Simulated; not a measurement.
# TaSeS: what a guessed cell relaxes into

Aim: relax a trial structure of TaSeS and see where it ends.

Method: DFT PBE, scalar-relativistic, plane waves, PAW.

### 1 The starting structure

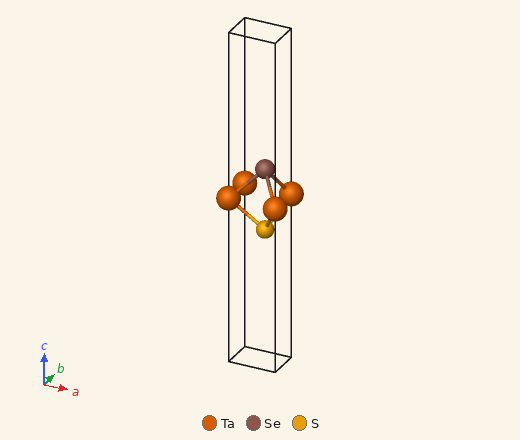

The starting structure, seen slightly off an axis (tantalum orange, selenium brown, sulfur amber). Atoms on the faces are drawn again on the opposite ones.

As a file:

```
CELL_PARAMETERS angstrom
3.46253 0.00000 0.00000
-1.73127 2.99864 0.00000
0.00000 0.00000 18.00000
ATOMIC_POSITIONS crystal
Ta 0.00000 0.00000 0.49683
Se 0.66667 0.33333 0.59165
S 0.66667 0.33333 0.40835
```

A structure generator made this guess: Janus sheet modelled on a layer of TaS2. Its size is a rough estimate.

Only a and b are periodic; c spans vacuum, so the box's volume, pressure and space group aren't properties of the sheet.

### 2 A first look at the guess

Input file input.yaml:

```yaml
crystal:
  lattice:
    - [3.46253147, 0.0, 0.0]
    - [-1.73126573, 2.99864053, 0.0]
    - [0.0, 0.0, 18.0]
  atoms:
    - { symbol: Ta, position: [0.0, 0.0, 0.49683016] }
    - { symbol: Se, position: [0.66666667, 0.33333333, 0.59165124] }
    - { symbol: S, position: [0.66666667, 0.33333333, 0.40834876] }
  periodic: [true, true, false]
basis:
  ecutwfc: 420
kpoints:
  mp_grid: { grid: [6, 6, 1] }
hamiltonian:
  xc: pbe
scf:
  occupations: { method: gaussian, width: 0.1 }
  lower_state_search: "off"
output:
  forces: true
  stress: true
  eigenvalues: true
```

The run is started by

```sh
$ dft run input.yaml --threads 1 --pin off --max-ram 2048MiB --backend cpu --events-out ev --progress --plain --runs-dir out
```

The log of the run (excerpt; [...] marks lines left out):

```text
Warning: crystal.periodic: the lattice vector that does not repeat stood 0.000° off the slab's normal, 18.000 Å along it as the deck builds it. The run solves the slab on a vector along the normal, 30.399 Å long, with every atom where it was (on the deck's vector they left 14.70 Å outside [...]
Warning: the atoms were moved onto the symmetric positions of the space group found under crystal.symmetry.tolerance 1.0e-5 (fractional; no operation is sought that the atoms, as they stand in a round, miss by more than twice it, and no atom is moved by as much as it), and the run uses [...]
Warning: RAYON_NUM_THREADS=1 ignored (pool sized by the plan → 1); use --threads N
[...]
Pseudopotentials: kind: paw
Pseudopotential: Ta, paw, valence charge 13, recommended cutoff 420 eV (normal), Ta.paw
Pseudopotential: Se, paw, valence charge 16, recommended cutoff 420 eV (normal), Se.paw
Pseudopotential: S, paw, valence charge 6, recommended cutoff 420 eV (normal), S.paw
Functional definition: PBE
[...]
Symmetry: 6 space group operations
Space group: P3m1 (ITA 156), of the structure as read, at distance tolerance 6.8e-5 Å
k-points: 7 of 36 (time reversal used)
[...]
SCF iter   1: F=—  HF=-16306.119084 eV  |F-HF|=—  |Δ(HF+E_count)|=         —  Δρ=2.03e-3  dr2=8.01e-2  ethr=1.77e-3  ⟨swp⟩=12.6  Hψ=1109  notcnv=0
[...]
SCF iter   9: F=-16306.121298 eV  HF=-16306.121297 eV  |F-HF|=6.17e-8  |Δ(HF+E_count)|=   1.44e-7  Δρ=1.50e-6  dr2=1.69e-8  ethr=2.86e-10  ⟨swp⟩=11.6  Hψ=868  notcnv=0
[...]
SCF converged after 9 iterations
Free energy (F): -16306.121298 eV
[...]
E sigma→0 (E₀):  -16306.110042 eV
Entropy (-TS):   -0.022511 eV (-7.504 meV/atom)
Fermi energy:    -5.618537 eV
[...]
--- Forces (eV/Å), atoms counted from 1 ---
  atom   1  Ta    -0.00000000    -0.00000000    -0.98840668
  atom   2  Se    -0.00000000    -0.00000000    -0.21351359
  atom   3  S      0.00000000     0.00000000     1.20190935
[...]
--- 2D stress c σ (N/m, compression-positive) ---
       -3.411286      -0.000000      -0.000000
       -0.000000      -3.411286      -0.000000
        0.000000       0.000000       0.000000
  P = ½ c Tr σ = -3.4113 N/m
--- Band table (eV; the first three rows and the last of 7) ---
[... band rows left out ...]
[...]
```

It took 5.7 s on 1 thread of AMD EPYC 7R43 (Zen 3), shared host; peak memory 0.5 GiB.

From the probe: largest force 1.20 eV/Å, gap on this mesh none (metal). A guess like this is first relaxed loosely on the coarse mesh.

### 3 Spin check on a coarse mesh

Edit input.yaml of step 2 so:

```diff
@@ -6,3 +6,3 @@
   atoms:
-    - { symbol: Ta, position: [0.0, 0.0, 0.49683016] }
+    - { symbol: Ta, position: [0.0, 0.0, 0.49683016], spin: 1.0 }
     - { symbol: Se, position: [0.66666667, 0.33333333, 0.59165124] }
@@ -23 +23,4 @@
   eigenvalues: true
+  populations: true
+magnetization:
+  spin_polarized: true
```

The run is started by

```sh
$ dft run input.yaml --threads 1 --pin off --max-ram 2048MiB --backend cpu --events-out ev --progress --plain --runs-dir out
```

The log of the run (excerpt; [...] marks lines left out):

```text
[...]
SCF converged after 15 iterations
Magnetization: 0.4751 μB (17.7375 up, 17.2625 down)
Absolute magnetization: 0.4892 μB (∫|ρ↑−ρ↓|, with the PAW one-centre terms)
Spin contamination: 0.0018 ħ² per cell (⟨S²⟩ above its minimum at these occupations)
Per-site moments (μB) at R_I (Å): [(0.2282609890491348, 1.054335603295293), (0.012016390562019237, 1.0842922620799482), (0.018637935445314464, 1.054335603295293)]
[...]
       -3.260694      -0.000000      -0.000000
       -0.000000      -3.260694      -0.000000
        0.000000       0.000000       0.000000
  P = ½ c Tr σ = -3.2607 N/m
--- Band table (eV; the first three rows and the last of 14) ---
[... band rows left out ...]
[...]
--- Löwdin populations: 3 sites ---
  site symbol       q [e]    m [muB]
     0     Ta     12.3735     0.4373
     1     Se     16.1834     0.0078
     2      S      6.2418     0.0159
  spilling = 0.005751 (of n_electrons = 35.000000)
```

Wall time 18 s (1 thread of AMD EPYC 7R43 (Zen 3), shared host); peak memory 0.57 GiB.

Site by site:

```tsv
atom	moment in the atom's sphere (μB)	Löwdin electrons
Ta1	0.23	12.37
Se2	0.01	16.18
S3	0.02	6.24
```

The Löwdin counts miss 0.20 of the 35 electrons, which the atomic orbitals do not span, so they are no charges.

The same cell is solved with trial moments on Ta. The largest site moment that stays is 0.23 μB and the cell's total 0.48 μB. The workflow keeps spin only above 0.25 μB on a site, so the next run goes without spin, although a moment survived, so a magnetic state may lie a little lower.

(Part 1 of 3 ends here.)
